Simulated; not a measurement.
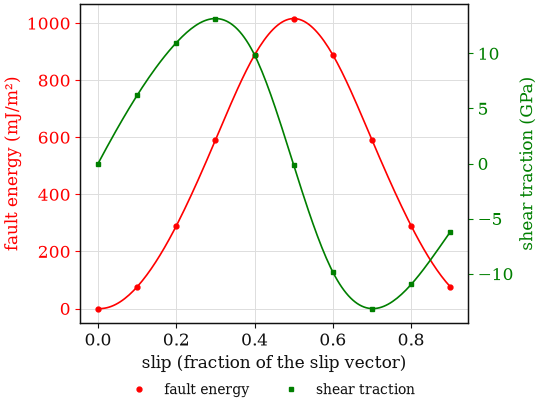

The figure shows the fault energy and shear traction against slip for P, space group P4/mmm (No. 123).

Starting cell:
```yaml
crystal:
  lattice:
    - [-2.43474, 0.00000, -0.00524]
    - [0.00000, -2.43463, 0.00000]
    - [-0.01980, 0.00000, 9.58590]
  atoms:
    - { symbol: P, position: [0.00000, 0.00000, 0.87500] }
    - { symbol: P, position: [0.00000, 0.00000, 0.37500] }
    - { symbol: P, position: [0.00000, 0.00000, 0.12500] }
    - { symbol: P, position: [0.00000, 0.00000, 0.62500] }
```

How it was computed, with an electronic-structure code: rigid slide of a crystal across a plane by tilting cell vector c, one fault a cell, unrelaxed, by plane-wave density functional theory with PAW datasets, free energies less that of the undisturbed cell; scalar-relativistic. Level: PBEsol, no spin polarisation.

- wave cutoff: 420 eV
- k mesh: 24×24×6
- occupations: Gaussian
- smearing width: 0.15 eV
- k shift: (0, 0, 0) (mesh steps)
- start: relaxed
- height of the cut: 0 (fraction of cell vector c)
- slip vector: (0, 1) (multiples of cell vectors a and b)

The points at slip 0.6, 0.7, 0.8 and 0.9 follow from computed ones by symmetry.

Question: How high is the barrier to slip, and is there a metastable fault?

Answer: The highest fault energy among the points, the barrier to rigid slip along this vector, is 1020 mJ/m² at slip 0.5; no local minimum, hence no metastable fault, shows among the points.

Question: Read off the course of the shear traction.

Answer: It goes from 0.00 GPa at slip 0.0 to −6.20 GPa at 0.9, not monotonically, with a high of 13.16 GPa at 0.3 and a low of −13.16 GPa at 0.7.

Question: What does the calculation give for the spacing at cut?

Answer: 2.4 Å.

Time and hardware: 6 of the runs behind this (PBEsol single point; inputs of 4 atoms) took 25 to 72 s of wall time each (median 53 s), on 2 threads of Intel Xeon Platinum 8259CL (Skylake/Cascade Lake). Launch command: `dft run input.yaml --threads 2 --pin off --max-ram 5120MiB --backend cpu --events-out ev --progress --plain --runs-dir out`. The hosts were shared, so the times are rough. The program was a development build.
